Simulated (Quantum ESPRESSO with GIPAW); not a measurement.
# Calculated ¹⁹F NMR of CdF₂

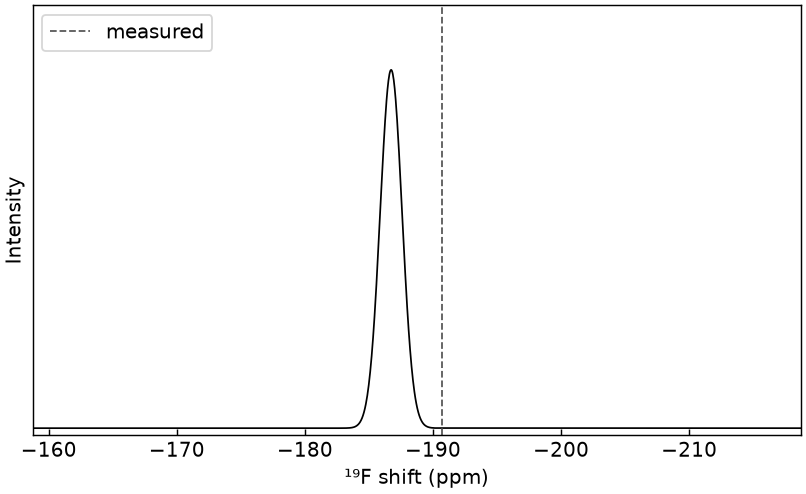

CdF₂, cubic, space group Fm3̄m (No. 225). GIPAW with PBE, as programmed for Quantum ESPRESSO, gave the shielding tensors, after the atoms had been relaxed in the given cell. A straight line, fitted to 6 measured shifts of other solids with a scatter of 6.8 ppm, turns shielding into shift; the zero is CFCl₃. The spectrum is drawn from the tensors for spinning at 60 kHz in 18.8 T, with lines 2.0 ppm wide; couplings between nuclei are left out.

All F atoms are equivalent, each with four Cd at 2.33 Å.

Measured shift (dashed): −190.7 ppm, in “NMR parameters in alkali, alkaline earth and rare earth fluorides from first principle calculations” (2011, arXiv:1105.1645), which quotes earlier work. The calculation misses it by 4.0 ppm.

Wall times in the study that this comes from, which may hold more runs than are used here (PBE, CdF2, 3 atoms, k-mesh 9×9×9, cutoff 55 Ry), all on 4 MPI ranks of Arm Neoverse V1, shared host:

| program | run | wall time |
| --- | --- | --- |
| Quantum ESPRESSO's pw.x | SCF | 15 s |
| Quantum ESPRESSO's gipaw.x | NMR shieldings | 2.2 min |

Each time is that of one step. Some steps read the files of earlier runs, which need not all be listed here.

[This study's Quantum ESPRESSO runs used a patched development version (8.0dev).]
